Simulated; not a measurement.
## AlN (P6_3mc): Se_N, q = 0

Wanted: the geometry of Se_N at charge 0 in AlN (P6_3mc), and the states that it brings. We take a cell of 72 host atoms with 1 N taken out and 1 Se put in.

Calculated with an electronic-structure code; plane-wave PAW DFT, r2SCAN; relaxation and single points of a defect supercell.

## 1. The starting structure

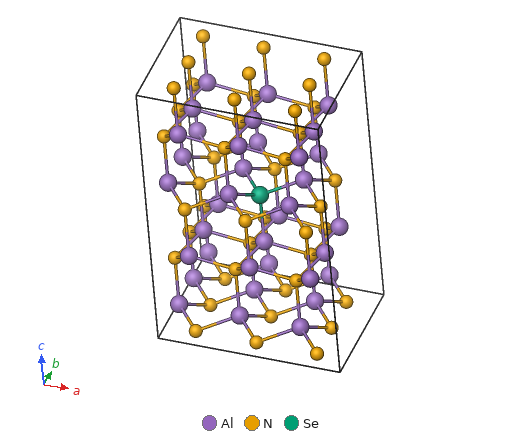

The cell as given, slightly off an axis (aluminium purple, nitrogen orange, selenium teal). Some periodic images of atoms are drawn too.

The cell holds 72 atoms: 36 Al, 35 N and 1 Se. Its edges and angles: a = 9.320 Å, b = 9.320 Å, c = 9.956 Å, α = 90.0°, β = 90.0°, γ = 120.0°. It derives from AlN (space group P6_3mc). Nearest the centre at fractional (0.556, 0.444, 0.440): Se35 at 0.00 Å, Al26 at 1.89 Å, Al58 at 1.89 Å, Al34 at 1.89 Å, Al33 at 1.90 Å, N28 at 3.07 Å, N32 at 3.07 Å, N60 at 3.07 Å.

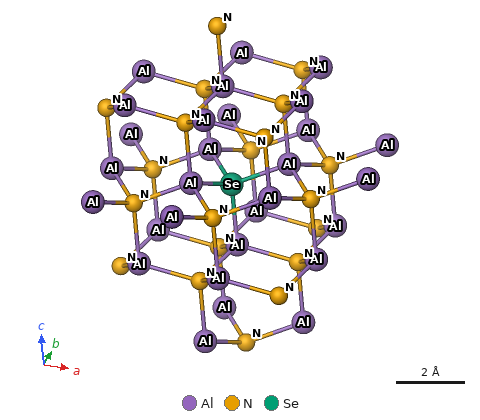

The atoms within 5 Å of the centre.

Structure file:

```xyz
72
Lattice="9.3196 0.0000 0.0000 -4.6598 8.0710 0.0000 0.0000 0.0000 9.9565" Properties=species:S:1:pos:R:3 pbc="T T T"
Al    1.5533    0.8968    2.4852
Al    0.0000    1.7936    4.9743
N     1.5533    0.8968    4.3848
N     0.0000    1.7936    1.8957
Al    1.5533    0.8968    7.4634
Al    0.0000    1.7936    9.9525
N     1.5533    0.8968    9.3631
N     0.0000    1.7936    6.8739
Al    0.0000    3.5871    2.4852
Al   -1.5533    4.4839    4.9743
N     0.0000    3.5871    4.3848
N    -1.5533    4.4839    1.8957
Al    0.0000    3.5871    7.4634
Al   -1.5533    4.4839    9.9525
N     0.0000    3.5871    9.3631
N    -1.5533    4.4839    6.8739
Al   -1.5533    6.2774    2.4852
Al   -3.1065    7.1742    4.9743
N    -1.5533    6.2774    4.3848
N    -3.1065    7.1742    1.8957
Al   -1.5533    6.2774    7.4634
Al   -3.1065    7.1742    9.9525
N    -1.5533    6.2774    9.3631
N    -3.1065    7.1742    6.8739
Al    4.6598    0.8968    2.4852
Al    3.1065    1.7936    4.9743
N     4.6598    0.8968    4.3848
N     3.1065    1.7936    1.8957
Al    4.6598    0.8968    7.4634
Al    3.1065    1.7936    9.9525
N     4.6598    0.8968    9.3631
N     3.1065    1.7936    6.8739
Al    3.1065    3.5871    2.4852
Al    1.5533    4.4839    4.9743
Se    3.1065    3.5871    4.3848
N     1.5533    4.4839    1.8957
Al    3.1065    3.5871    7.4634
Al    1.5533    4.4839    9.9525
N     3.1065    3.5871    9.3631
N     1.5533    4.4839    6.8739
Al    1.5533    6.2774    2.4852
Al    0.0000    7.1742    4.9743
N     1.5533    6.2774    4.3848
N     0.0000    7.1742    1.8957
Al    1.5533    6.2774    7.4634
Al    0.0000    7.1742    9.9525
N     1.5533    6.2774    9.3631
N     0.0000    7.1742    6.8739
Al    7.7663    0.8968    2.4852
Al    6.2130    1.7936    4.9743
N     7.7663    0.8968    4.3848
N     6.2130    1.7936    1.8957
Al    7.7663    0.8968    7.4634
Al    6.2130    1.7936    9.9525
N     7.7663    0.8968    9.3631
N     6.2130    1.7936    6.8739
Al    6.2130    3.5871    2.4852
Al    4.6598    4.4839    4.9743
N     6.2130    3.5871    4.3848
N     4.6598    4.4839    1.8957
Al    6.2130    3.5871    7.4634
Al    4.6598    4.4839    9.9525
N     6.2130    3.5871    9.3631
N     4.6598    4.4839    6.8739
Al    4.6598    6.2774    2.4852
Al    3.1065    7.1742    4.9743
N     4.6598    6.2774    4.3848
N     3.1065    7.1742    1.8957
Al    4.6598    6.2774    7.4634
Al    3.1065    7.1742    9.9525
N     4.6598    6.2774    9.3631
N     3.1065    7.1742    6.8739
```

Known beforehand: the electronic dielectric constant, (4.49, 4.49, 4.72), and the static one, (8.15, 8.15, 9.65), computed on the host (DFPT, PBEsol, on the r2SCAN cell), and a cell off the functional's own equilibrium shifts the ionic part.

The cell's shortest repeat is 9.3 Å.

The total moment is held at 1 μB.

## 2. Relaxing the atoms, r2SCAN

Each atom starts 0.05 Å or so off its site in a random direction: a symmetric start keeps its symmetry, and would miss off-centre moves and Jahn–Teller distortions. Forces are taken at one point at (¼, ¼, ¼). The electron count is odd, so at least one spin is unpaired; this run locks the moment at 1 μB.

q0_M1.relax/input.yaml reads:

```yaml
crystal:
  lattice:
    - [9.31956554, 9.0e-08, 0.0]
    - [-4.65978284, 8.07098046, 0.0]
    - [0.0, 0.0, 9.95647772]
  atoms:
    - { symbol: Al, position: [0.22222222, 0.11111111, 0.24960167] }
    - { symbol: Al, position: [0.11111111, 0.22222222, 0.49960167] }
    - { symbol: "N", position: [0.22222222, 0.11111111, 0.44039833] }
    - { symbol: "N", position: [0.11111111, 0.22222222, 0.19039833] }
    - { symbol: Al, position: [0.22222222, 0.11111111, 0.74960167] }
    - { symbol: Al, position: [0.11111111, 0.22222222, 0.99960167] }
    - { symbol: "N", position: [0.22222222, 0.11111111, 0.94039833] }
    - { symbol: "N", position: [0.11111111, 0.22222222, 0.69039833] }
    - { symbol: Al, position: [0.22222222, 0.44444444, 0.24960167] }
    - { symbol: Al, position: [0.11111111, 0.55555556, 0.49960167] }
    - { symbol: "N", position: [0.22222222, 0.44444444, 0.44039833] }
    - { symbol: "N", position: [0.11111111, 0.55555556, 0.19039833] }
    - { symbol: Al, position: [0.22222222, 0.44444444, 0.74960167] }
    - { symbol: Al, position: [0.11111111, 0.55555556, 0.99960167] }
    - { symbol: "N", position: [0.22222222, 0.44444444, 0.94039833] }
    - { symbol: "N", position: [0.11111111, 0.55555556, 0.69039833] }
    - { symbol: Al, position: [0.22222222, 0.77777778, 0.24960167] }
    - { symbol: Al, position: [0.11111111, 0.88888889, 0.49960167] }
    - { symbol: "N", position: [0.22222222, 0.77777778, 0.44039833] }
    - { symbol: "N", position: [0.11111111, 0.88888889, 0.19039833] }
    - { symbol: Al, position: [0.22222222, 0.77777778, 0.74960167] }
    - { symbol: Al, position: [0.11111111, 0.88888889, 0.99960167] }
    - { symbol: "N", position: [0.22222222, 0.77777778, 0.94039833] }
    - { symbol: "N", position: [0.11111111, 0.88888889, 0.69039833] }
    - { symbol: Al, position: [0.55555556, 0.11111111, 0.24960167] }
    - { symbol: Al, position: [0.44444444, 0.22222222, 0.49960167] }
    - { symbol: "N", position: [0.55555556, 0.11111111, 0.44039833] }
    - { symbol: "N", position: [0.44444444, 0.22222222, 0.19039833] }
    - { symbol: Al, position: [0.55555556, 0.11111111, 0.74960167] }
    - { symbol: Al, position: [0.44444444, 0.22222222, 0.99960167] }
    - { symbol: "N", position: [0.55555556, 0.11111111, 0.94039833] }
    - { symbol: "N", position: [0.44444444, 0.22222222, 0.69039833] }
    - { symbol: Al, position: [0.55555556, 0.44444444, 0.24960167] }
    - { symbol: Al, position: [0.44444444, 0.55555556, 0.49960167] }
    - { symbol: Se, position: [0.55555556, 0.44444444, 0.44039833] }
    - { symbol: "N", position: [0.44444444, 0.55555556, 0.19039833] }
    - { symbol: Al, position: [0.55555556, 0.44444444, 0.74960167] }
    - { symbol: Al, position: [0.44444444, 0.55555556, 0.99960167] }
    - { symbol: "N", position: [0.55555556, 0.44444444, 0.94039833] }
    - { symbol: "N", position: [0.44444444, 0.55555556, 0.69039833] }
    - { symbol: Al, position: [0.55555556, 0.77777778, 0.24960167] }
    - { symbol: Al, position: [0.44444444, 0.88888889, 0.49960167] }
    - { symbol: "N", position: [0.55555556, 0.77777778, 0.44039833] }
    - { symbol: "N", position: [0.44444444, 0.88888889, 0.19039833] }
    - { symbol: Al, position: [0.55555556, 0.77777778, 0.74960167] }
    - { symbol: Al, position: [0.44444444, 0.88888889, 0.99960167] }
    - { symbol: "N", position: [0.55555556, 0.77777778, 0.94039833] }
    - { symbol: "N", position: [0.44444444, 0.88888889, 0.69039833] }
    - { symbol: Al, position: [0.88888889, 0.11111111, 0.24960167] }
    - { symbol: Al, position: [0.77777778, 0.22222222, 0.49960167] }
    - { symbol: "N", position: [0.88888889, 0.11111111, 0.44039833] }
    - { symbol: "N", position: [0.77777778, 0.22222222, 0.19039833] }
    - { symbol: Al, position: [0.88888889, 0.11111111, 0.74960167] }
    - { symbol: Al, position: [0.77777778, 0.22222222, 0.99960167] }
    - { symbol: "N", position: [0.88888889, 0.11111111, 0.94039833] }
    - { symbol: "N", position: [0.77777778, 0.22222222, 0.69039833] }
    - { symbol: Al, position: [0.88888889, 0.44444444, 0.24960167] }
    - { symbol: Al, position: [0.77777778, 0.55555556, 0.49960167] }
    - { symbol: "N", position: [0.88888889, 0.44444444, 0.44039833] }
    - { symbol: "N", position: [0.77777778, 0.55555556, 0.19039833] }
    - { symbol: Al, position: [0.88888889, 0.44444444, 0.74960167] }
    - { symbol: Al, position: [0.77777778, 0.55555556, 0.99960167] }
    - { symbol: "N", position: [0.88888889, 0.44444444, 0.94039833] }
    - { symbol: "N", position: [0.77777778, 0.55555556, 0.69039833] }
    - { symbol: Al, position: [0.88888889, 0.77777778, 0.24960167] }
    - { symbol: Al, position: [0.77777778, 0.88888889, 0.49960167] }
    - { symbol: "N", position: [0.88888889, 0.77777778, 0.44039833] }
    - { symbol: "N", position: [0.77777778, 0.88888889, 0.19039833] }
    - { symbol: Al, position: [0.88888889, 0.77777778, 0.74960167] }
    - { symbol: Al, position: [0.77777778, 0.88888889, 0.99960167] }
    - { symbol: "N", position: [0.88888889, 0.77777778, 0.94039833] }
    - { symbol: "N", position: [0.77777778, 0.88888889, 0.69039833] }
  host:
    repeats: [3, 3, 2]
    atoms:
      - { symbol: Al, position: [0.66666667, 0.33333333, 0.49920333] }
      - { symbol: Al, position: [0.33333333, 0.66666667, 0.99920333] }
      - { symbol: "N", position: [0.66666667, 0.33333333, 0.88079667] }
      - { symbol: "N", position: [0.33333333, 0.66666667, 0.38079667] }
basis:
  ecutwfc: 500
  xc_grid: 2
hamiltonian:
  xc: r2scan
  pseudopotentials: { kind: paw, paw: { folder: soft_1 } }
kpoints:
  mp_grid: { grid: [1, 1, 1], shift: [0.25, 0.25, 0.25] }
magnetization:
  spin_polarized: true
  initial_magnetization: 1
  spin_locking: { lock_magnetization: hard }
scf:
  occupations: { method: fixed }
  max_iter: 60
output:
  forces: true
  charged_corrections:
    epsilon: [4.49, 4.49, 4.72]
    static_epsilon: [8.15, 8.15, 9.65]
    defect_position: [0.555556, 0.444444, 0.440398]
relax:
  f_tol: 0.02
  max_steps: 80
  random_displacement: { amplitude: 0.05, seed: 4185 }
checkpoint:
  write: "../q0_M1.relax.run"
  compress: false
  write_wavefunctions: true
  write_every: 100000
```

Run with:

```console
$ dft run input.yaml --threads 4 --pin off --max-ram 7536MiB --backend cpu --events-out ev --progress --plain --runs-dir out
```

Numbers of over 12 decimals in the logs are rounded to 6 here.

Output:

```text
[... repeated set-up lines and file paths are left out, and long positions are rounded to six places ...]
Warning: This run holds its total moment fixed (magnetization.spin_locking.lock_magnetization: hard) and mixes its density by anderson or broyden (scf.mixing.algorithm, typed or taken by auto). [...]
Engine: dft, aarch64-unknown-linux-gnu
Pseudopotentials: kind: paw
Pseudopotential: Al, paw, valence charge 3, recommended cutoff 500 eV (meta_gga), soft_1/Al.paw
Pseudopotential: N, paw, valence charge 5, recommended cutoff 500 eV (meta_gga), soft_1/N.paw
Pseudopotential: Se, paw, valence charge 16, recommended cutoff 500 eV (meta_gga), soft_1/Se.paw
Functional definition: r2SCAN
  parameter k0 = 0.174
  parameter k1 = 0.065
  parameter a1 = 4.9479
  exchange = r2scan_x(k0 = k0, k1 = k1, a1 = a1)
  correlation = r2scan_c
Crystal: 72 atoms, lattice volume = 748.907 Å³
Basis set: ecut = 500 eV, 18913 PW (Γ), exchange–correlation on 144×144×150 points (8 copies of the dense FFT grid, shifted against one another)
Bands: 222, of which v1, the nominal top of the filled ones, is band 150 counted from 1 (149 counted from 0)
Symmetry: 1 space group operations
k-points: 1
Non-local potential: Al, projectors of the file, l = 0: 2, l = 1: 2, l = 2: 1
Non-local potential: N, projectors of the file, l = 0: 2, l = 1: 2, l = 2: 1
Non-local potential: Se, projectors of the file, l = 0: 2, l = 1: 2, l = 2: 3, l = 3: 1
PAW form: soft (Blöchl's): semilocal exchange-correlation on the pseudo side does not see the compensation charge
PAW frozen core: Al, regenerated for the run's functional (the file was generated under x = pbe(κ = 0.804, μ = 0.219515), c = pbe(β = 0.066725))
PAW frozen core: N, regenerated for the run's functional (the file was generated under x = pbe(κ = 0.804, μ = 0.219515), c = pbe(β = 0.066725))
PAW frozen core: Se, regenerated for the run's functional (the file was generated under x = pbe(κ = 0.804, μ = 0.219515), c = pbe(β = 0.066725))
PAW one-centre angular grid: Al, 302 points (default); XC on 160 Gauss nodes
PAW one-centre angular grid: N, 302 points (default); XC on 160 Gauss nodes
PAW one-centre angular grid: Se, 590 points (default); XC on 160 Gauss nodes
Initial density: superposition of atomic densities (chi_scale 0.1, normalization cell, long waves kept (reshape's long-wave potential 0.35 eV rms))
Starting moments: Σ|m| = 1 μB on 72 of 72 sites
Initial wavefunctions: pseudopotential atomic-orbital guess
Functional: x = r2scan, c = r2scan; τ floored in thin density (d = 2e-4 eV/Å³)
SCF iter   1: F=—  HF=-38538.099630 eV  |F-HF|=—  |Δ(HF+E_count)|=         —  Δρ=6.65e-2 (↑6.57e-2 ↓6.65e-2)  dr2=1.61e2  dr2_τ=4.72e0  dr2_m=4.58e-2  M=1.000 μB ∫|m|=1.007 μB  β_m=1.20  ethr=3.10e-3  ⟨swp⟩=5.0  Hψ=1514  notcnv=0  defer=136
preconditioner: auto → Resta (q_TF=auto, 2.341 Å⁻¹)  ε∞=3.3  [insulator: Δε(μ)=0.109 eV  Ē_g=15.116 eV  n_scr=162 (ndim 8)  ℏωp=23.0 eV  f_vac=0.000  ε∞_Penn≈3.3]
spin=Collinear: Resta preconditioning applied to the charge; magnetization (m = ρ↑ − ρ↓) channel mixes plain (no charge-response kernel on spin).
SCF iter   2: F=—  HF=-38506.610453 eV  |F-HF|=—  |Δ(HF+E_count)|=    3.15e1  Δρ=3.46e-2 (↑3.46e-2 ↓3.46e-2)  dr2=4.46e1  dr2_τ=3.64e-1  dr2_m=2.33e-3  M=1.000 μB ∫|m|=1.104 μB  β_m=1.20  ethr=3.10e-3  ⟨swp⟩=3.0  Hψ=765  notcnv=0  defer=140  κ⁻¹=1.0e0(r=1)
SCF iter   3: F=—  HF=-38502.138768 eV  |F-HF|=—  |Δ(HF+E_count)|=    4.47e0  Δρ=1.75e-2 (↑1.75e-2 ↓1.75e-2)  dr2=6.09e0  dr2_τ=5.89e-2  dr2_m=1.23e-3  M=1.000 μB ∫|m|=1.177 μB  β_m=1.20  ethr=3.10e-3  ⟨swp⟩=3.0  Hψ=692  notcnv=0  defer=138  κ⁻¹=6.2e-2(r=2)
SCF iter   4: F=—  HF=-38502.662406 eV  |F-HF|=—  |Δ(HF+E_count)|=   5.24e-1  Δρ=1.15e-2 (↑1.14e-2 ↓1.15e-2)  dr2=2.02e0  dr2_τ=2.87e-2  dr2_m=3.98e-4  M=1.000 μB ∫|m|=1.140 μB  β_m=1.20  ethr=2.04e-3  ⟨swp⟩=2.5  Hψ=397  notcnv=0  defer=137  κ⁻¹=7.1e-3(r=3)
[...]
relax step  12: F+E_penalty+E_count = -38513.42679388 eV  Δ(F+E_penalty+E_count) = -1.380e-3 eV  max|allowed force component| = 4.024e-2 eV/Å  Δτ_max = 0.0092 Å  (7 SCF iters, dr2 threshold 6.95e-7 eV, accepted)
relax step  13: F+E_penalty+E_count = -38513.42711324 eV  Δ(F+E_penalty+E_count) = -3.194e-4 eV  max|allowed force component| = 6.203e-3 eV/Å  Δτ_max = 0.0070 Å  (7 SCF iters, accepted)
NSCF: frozen V_eff on 1 k-points
[...]
SCF 14 converged in 2 iterations: F = -38513.427113 eV  dr2 = 3.98e-9
NSCF: frozen V_eff on 1 k-points
[...]
SCF converged after 2 iterations
Stability not checked: this state was not tested for a lower state beside it, because the mixer in use, unlike msr1, does not test its closes by its own steps (another_mixer; see scf.mixing.algorithm and scf.lower_state_search)
Magnetization: 1.0000 μB (150.0000 up, 149.0000 down)
Absolute magnetization: 1.1046 μB (∫|ρ↑−ρ↓|, with the PAW one-centre terms)
Spin contamination: 0.0034 ħ² per cell (⟨S²⟩ above its minimum at these occupations)
Per-site moments (μB) at R_I (Å): [(-5.5681949956382814e-5, 0.776011), (0.00149038, 0.763311), (0.00171966, 0.763034), [... 69 left out ...]
Free energy (F): -38513.427113 eV
Harris-Foulkes:  -38513.427113 eV  (|F-HF|=2.82e-9)
Internal energy: -38513.427113 eV  (E = F + TS)
E sigma→0 (E₀):  -38513.427113 eV
Fermi energy:    11.064322 (↑ 11.064322, ↓ 7.224627) eV
--- Per-component energies (eV) ---
  E_band       = 90.891833
  E_kinetic    = 5690.592828
  E_local      = -10387.019337  (includes V_loc(G=0)·N_el)
  E_nonlocal   = 1185.147694
  E_hartree    = 4356.784092
  E_xc         = -3499.796010
  E_vxc        = -4273.052907  (∫ρ·V_xc dr)
  E_paw        = -23792.852221  (= ΣΔE_a)
  E_vpaw       = -1065.058952  (= ΣTr[D̂ρ^β])
  E_aug_tail   = 0.000302  (compensation charges beyond the density's cutoff)
  E_vtau       = 226.714605  (kinetic-family band-sum trace: ∫τ·v_τ [+ j·A + Jᵃ·Aᵃ] dr)
  E_ewald      = -12061.321041
  E_core_change = -4.963420  (= ΣΔE_core)
  E_smearing   = -0.000000  (= −TS)
  E_closure    = 0.000000  (closes the sum)
  Σ components = -38513.427113   (vs F -38513.427113, Δ=0.00e0)
--- Forces (eV/Å), atoms counted from 1 ---
  atom   1  Al    -0.00162507    -0.00140737    -0.00173709
  atom   2  Al    -0.00466700    -0.00036868     0.00073433
  [... 23 atoms left out ...]
  atom  26  Al    -0.00110107     0.00039568    -0.00065773
  [... 1 atom left out ...]
  atom  28  N      0.00012589    -0.00182118     0.00094647
  [... 3 atoms left out ...]
  atom  32  N      0.00113827    -0.00424274    -0.00215856
  atom  33  Al    -0.00013760     0.00009359     0.00495635
  atom  34  Al     0.00166807    -0.00149606    -0.00155582
  atom  35  Se    -0.00241558    -0.00052995     0.00056364
  [... 4 atoms left out ...]
  atom  40  N      0.00077832     0.00036044     0.00152068
  [... 17 atoms left out ...]
  atom  58  Al     0.00423337     0.00328274     0.00392228
  [... 1 atom left out ...]
  atom  60  N     -0.00062699     0.00016794    -0.00066413
  [... 3 atoms left out ...]
  atom  64  N      0.00281353     0.00240858    -0.00543434
  [... 8 atoms left out ...]
  max |Σ_I F_I| component: 2.08e-2 eV/Å
--- Band table (eV) ---
  k-point 0 ↑: bands = ["-39.2680", "-39.2654", "-39.2520", "-39.2481", [... 214 left out ...] "18.0943", "18.1301", "18.2090", "18.3636"]
  k-point 0 ↓: bands = ["-39.2680", "-39.2654", "-39.2521", "-39.2483", [... 214 left out ...] "18.1195", "18.1433", "18.2288", "18.3874"]
--- Relaxed structure (13 steps of the walk, 12 accepted, 0 SCFs on fresh bases) ---
  F+E_penalty+E_count = -38513.42711324 eV   max|allowed force component| = 6.203e-3 eV/Å
  atoms:
    - { symbol: Al, position: [0.222239, 0.110548, 0.248796] }
    - { symbol: Al, position: [0.110685, 0.221892, 0.498981] }
    [... 23 atoms left out ...]
    - { symbol: Al, position: [0.426969, 0.184503, 0.512509] }
    [... 1 atom left out ...]
    - { symbol: N, position: [0.441956, 0.215696, 0.183459] }
    [... 3 atoms left out ...]
    - { symbol: N, position: [0.442701, 0.217517, 0.698005] }
    - { symbol: Al, position: [0.555608, 0.444353, 0.205012] }
    - { symbol: Al, position: [0.414106, 0.585817, 0.518021] }
    - { symbol: Se, position: [0.550372, 0.449570, 0.438017] }
    [... 4 atoms left out ...]
    - { symbol: N, position: [0.443899, 0.555872, 0.702723] }
    [... 17 atoms left out ...]
    - { symbol: Al, position: [0.815421, 0.573006, 0.512466] }
    [... 1 atom left out ...]
    - { symbol: N, position: [0.784216, 0.557969, 0.183477] }
    [... 3 atoms left out ...]
    - { symbol: N, position: [0.782334, 0.557205, 0.697979] }
    [... 8 atoms left out ...]
```

Elapsed: 7.9 min, on 4 threads of Arm Neoverse V1, shared host; peak memory 2.7 GiB; 31 min of CPU time.

Step by step:

```
step  energy less that of the first step (eV)  largest force component (eV/Å)
   1                                   0.0000                         13.3415
   2                                  -7.0225                          4.1306
   3                                  -9.0481                          2.3010
   4                                  -9.4766                          0.5181
   5                                  -9.5335                          1.6238
   6                                  -9.8877                          1.5510
   7                                 -10.2799                          1.0716
   8                                 -10.5132                          0.7587
   9                                 -10.4439                          1.3594
  10                                 -10.6116                          0.1981
  11                                 -10.6170                          0.1010
  12                                 -10.6184                          0.0402
  13                                 -10.6187                          0.0062
```

Relaxation step 9 was tried and not accepted.

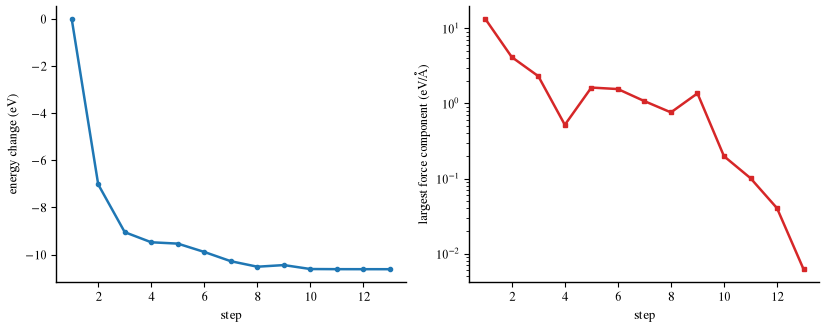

Energy and largest force along the relaxation.

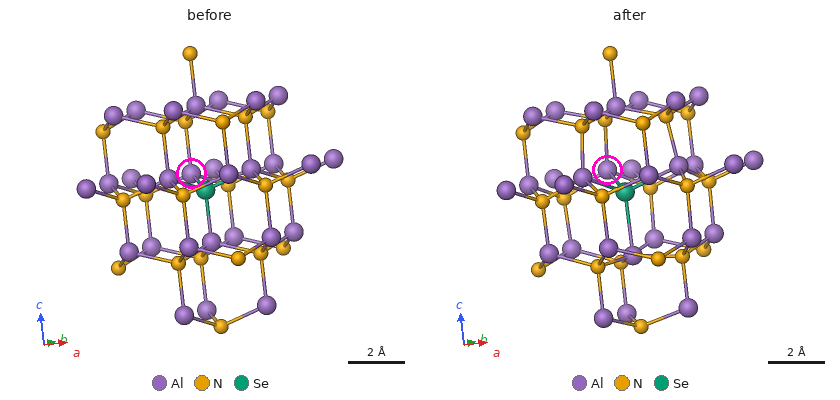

Before and after: the atoms that start within 5 Å of the centre. Al34, which moves most, is ringed if it is among them.

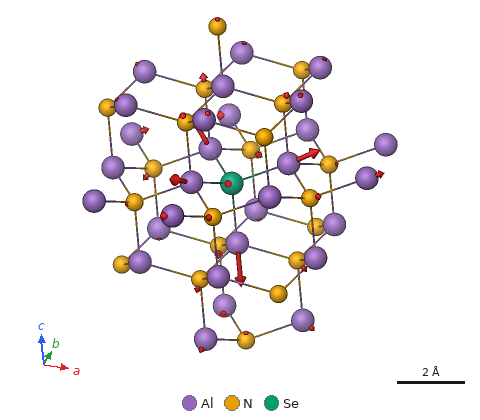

Displacements in the relaxation from the typed sites near the centre, exaggerated, the mean shift taken out; the longest in the cell stands for 0.52 Å.

The atoms that moved most (Å, from the sites as typed, ahead of the random displacement, the mean shift of all atoms taken out):

```
atom      dx      dy      dz  length
Al34  -0.423   0.244   0.181   0.521
Al33   0.001  -0.001  -0.446   0.446
Al26   0.013  -0.305   0.126   0.330
Al58   0.270   0.141   0.126   0.330
 N40  -0.006   0.002   0.121   0.121
 N36  -0.034   0.019  -0.104   0.111
Al10   0.091   0.058   0.030   0.111
Al42  -0.004  -0.106   0.030   0.111
```

The largest force component ends at 0.0062 eV/Å, within the tolerance of 0.02 eV/Å. The energy fell by 10.62 eV, counted from the randomly displaced start.

Neighbours of Se35 at the end:

```
atom  distance (Å)
Al58         2.266
Al26         2.266
Al33         2.321
Al34         2.339
 N43         3.079
 N11         3.079
 N36         3.107
Al37         3.116
  N3         3.143
 N67         3.144
 N40         3.146
 N60         3.161
 N28         3.161
```

(Part 1 of 2 ends here.)

[Logs are printed without paths, hosts, clocks, repeated set-up lines and the standing remarks that a program may print on its own settings, such as how far it seeks lower states.]

[Hosts, paths, dates, database ids (printed as entryN), source tags and the programs' standing remarks are cut or masked in the printed files.]

[A defect's name tells the site on which it was built; relaxed atoms can leave that site.]

[For some hosts the program warned that the k-mesh of the response run may be too coarse for force constants and the static dielectric constant; such warnings are not shown here.]
